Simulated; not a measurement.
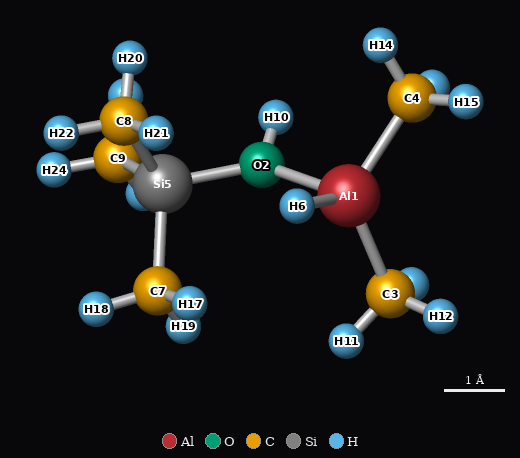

The input geometry (ball-and-stick view, seen at a tilt; atoms are numbered from 1 in the order of the input). Sticks mark near contacts.

## C5H17AlOSi: single-point calculation

C5H17AlOSi, computed with RKS BLYP-D4/def2-TZVPP.

The geometry is the product side of a reaction. The reaction was set up to form Al1–H6 and O2–Si5 and to break Al1–O2 and Si5–H6 (atoms counted from 1 in the order of the input); sticks are drawn by distance alone. The geometry comes from this level: PBE0-D4/def2-TZVP.

## Input
```yaml
crystal:
  periodic: [false, false, false]
  atoms:
    - {symbol: Al, position_ang: [-0.866077, 1.505332, 0.762686]}
    - {symbol: O, position_ang: [-0.293146, -0.377953, 0.467976]}
    - {symbol: C, position_ang: [-2.461540, 1.688256, -0.378210]}
    - {symbol: C, position_ang: [-1.120730, 1.388976, 2.720334]}
    - {symbol: Si, position_ang: [0.904765, -0.953032, -0.617803]}
    - {symbol: H, position_ang: [0.470926, 2.238597, 0.234952]}
    - {symbol: C, position_ang: [0.500580, -0.135388, -2.228298]}
    - {symbol: C, position_ang: [2.566853, -0.463807, 0.046166]}
    - {symbol: C, position_ang: [0.690554, -2.801896, -0.660359]}
    - {symbol: H, position_ang: [-0.432545, -0.889064, 1.270358]}
    - {symbol: H, position_ang: [-2.237501, 1.542992, -1.440313]}
    - {symbol: H, position_ang: [-2.898703, 2.688971, -0.285857]}
    - {symbol: H, position_ang: [-3.248439, 0.975147, -0.108922]}
    - {symbol: H, position_ang: [-0.199295, 1.137283, 3.257684]}
    - {symbol: H, position_ang: [-1.459708, 2.348406, 3.126449]}
    - {symbol: H, position_ang: [-1.884052, 0.654920, 3.007297]}
    - {symbol: H, position_ang: [0.548117, 0.951317, -2.125702]}
    - {symbol: H, position_ang: [1.218038, -0.436554, -2.996495]}
    - {symbol: H, position_ang: [-0.500801, -0.405381, -2.570635]}
    - {symbol: H, position_ang: [2.763574, -0.921685, 1.019172]}
    - {symbol: H, position_ang: [2.616191, 0.621463, 0.161548]}
    - {symbol: H, position_ang: [3.363138, -0.775192, -0.635711]}
    - {symbol: H, position_ang: [-0.310399, -3.078585, -1.000048]}
    - {symbol: H, position_ang: [1.413043, -3.250195, -1.348085]}
    - {symbol: H, position_ang: [0.857254, -3.253326, 0.321917]}
basis:
  gaussian: {orbitals: def2-TZVPP}
hamiltonian: {xc: {name: BLYP}, dispersion: d4}
```

Run on 4 CPU threads and a GPU, shared host.

Command:
```bash
dft run in.yaml --threads 4 --pin off --events-out ev --progress --plain --max-ram 66560MiB --backend cuda --devices 0, --max-vram 37GiB
```

## The program's output
```
Functional definition: BLYP
  name "BLYP"
  cite "Becke, Phys. Rev. A 38, 3098 (1988) doi:10.1103/PhysRevA.38.3098"
  cite "Lee, Yang & Parr, Phys. Rev. B 37, 785 (1988) doi:10.1103/PhysRevB.37.785"
  parameter beta = 0.0042
  parameter a = 0.04918
  parameter b = 0.132
  parameter c = 0.2533
  parameter d = 0.349
  exchange = b88_x(beta = beta)
  correlation = lyp_c(a = a, b = b, c = c, d = d)
2611 factors; their error is unknown
mean field evaluation 1: about -21938.9313 eV, gradient 1.5e2 eV
mean field evaluation 2: about -21865.4278 eV, gradient 2.1e2 eV
mean field evaluation 4: about -21985.5965 eV, gradient 2.6e1 eV
mean field evaluation 8: about -21986.8538 eV, gradient 4.9e-1 eV
mean field evaluation 16: about -21986.7956 eV, gradient 8.1e-4 eV
mean field -21986.79563398 eV, -807.9998363636 hartree, gradient 3.5e-5 eV, S^2 0.000000; 0 other end points of the search recorded, 0 dependent functions left out
reference -21986.79620965 eV, -807.9998575189 hartree; 41, 41 occupied and 467, 467 virtual orbitals, 2611 factors
Total energy: -21988.08840447 eV, -808.0473448028 hartree
```

## Key numbers

| quantity | value |
| --- | --- |
| outcome | converged |
| total energy | −21988.0884 eV |
| mean-field energy | −21986.7962 eV |
| dispersion energy | −1.2922 eV |
| SCF solution under orbital rotations | stable |
| wall time | 2 s (CPU time 3.6 s) |
| peak memory | 1.5 GiB |

Hardware used: one NVIDIA H100 GPU, with 4 threads of AMD EPYC 7R13. The machine and GPU were shared, and the program was a development build.
